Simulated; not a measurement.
## Single-point calculation, with input and output: SiHCl₃

The run: single-point calculation of SiHCl₃. Method and program: RKS PBE-QIDH (frozen core)/def2-TZVPP.

The geometry comes from this level: PBE0-D4/def2-TZVP.

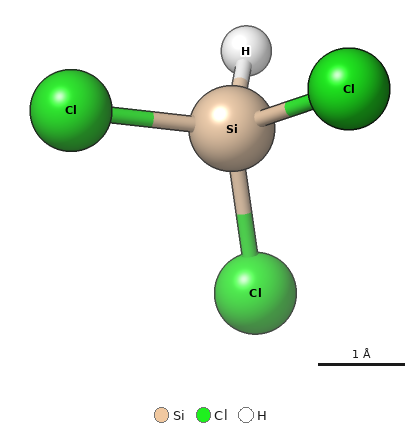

The structure (ball-and-stick view, seen at a tilt). Bond lengths as drawn: Cl–Si 2.03 Å and H–Si 1.47 Å.

Key numbers

- outcome: converged
- total energy: −45442.9491 eV
- mean-field energy: −45435.9560 eV
- SCF solution under orbital rotations: stable
- hardware: 8 threads of Intel Xeon @ 2.60GHz, 23 GiB of memory available, shared host
- wall time: 1.6 s (CPU time 9.6 s)
- peak memory: 0.59 GiB

Input
```yaml
crystal:
  periodic: [false, false, false]
  atoms:
    - {symbol: Si, position_ang: [-0.402428, 0.527056, -1.290154]}
    - {symbol: Cl, position_ang: [0.639531, -1.208426, -1.141232]}
    - {symbol: Cl, position_ang: [-0.566079, 1.053359, -3.243583]}
    - {symbol: Cl, position_ang: [0.569670, 1.990208, -0.273406]}
    - {symbol: H, position_ang: [-1.743498, 0.342885, -0.719249]}
basis:
  gaussian: {orbitals: def2-TZVPP}
hamiltonian: {xc: {name: PBE-QIDH}}
```

Launch command:
```bash
dft run in.yaml --threads 8 --pin off --events-out ev --progress --plain --max-ram 19148MiB
```

The program's output
```
Functional definition: PBE-QIDH
  name "PBE-QIDH"
  cite "Brémond, Sancho-García, Pérez-Jiménez & Adamo, J. Chem. Phys. 141, 031101 (2014) doi:10.1063/1.4890314"
  cite "Perdew, Burke & Ernzerhof, Phys. Rev. Lett. 77, 3865 (1996) doi:10.1103/PhysRevLett.77.3865"
  parameter a = 3^(-1/3)
  parameter c = 1/3
  exchange = (1 - a)*pbe_x + a*exact_x
  correlation = (1 - c)*pbe_c + c*(mp2_os + mp2_ss)
1074 factors; integrals over basis functions are off by at most 8.1e-4 eV
mean field evaluation 1: about -45434.9905 eV, gradient 1.6e1 eV
mean field evaluation 2: about -45435.2050 eV, gradient 1.7e1 eV
mean field evaluation 4: about -45435.9412 eV, gradient 2.0e0 eV
mean field evaluation 8: about -45435.9559 eV, gradient 1.0e-1 eV
mean field evaluation 16: about -45435.9560 eV, gradient 5.4e-5 eV
mean field -45435.95597757 eV, -1669.7405845785 hartree, gradient 2.0e-6 eV, S^2 0.000000; 0 other end points of the search recorded, 0 dependent functions left out
20 core orbitals not correlated: weight in the atoms' cores, before any rotation towards them, 1.000 or more for the frozen orbitals, at most 0.000 for the correlated occupied ones
reference -45435.95598900 eV, -1669.7405849985 hartree; 13, 13 occupied and 149, 149 virtual orbitals, 1074 factors
second order -20.97937123 eV of doubles, -0.00000000 eV of singles
Total energy: -45442.94911274 eV, -1669.9975775559 hartree
```
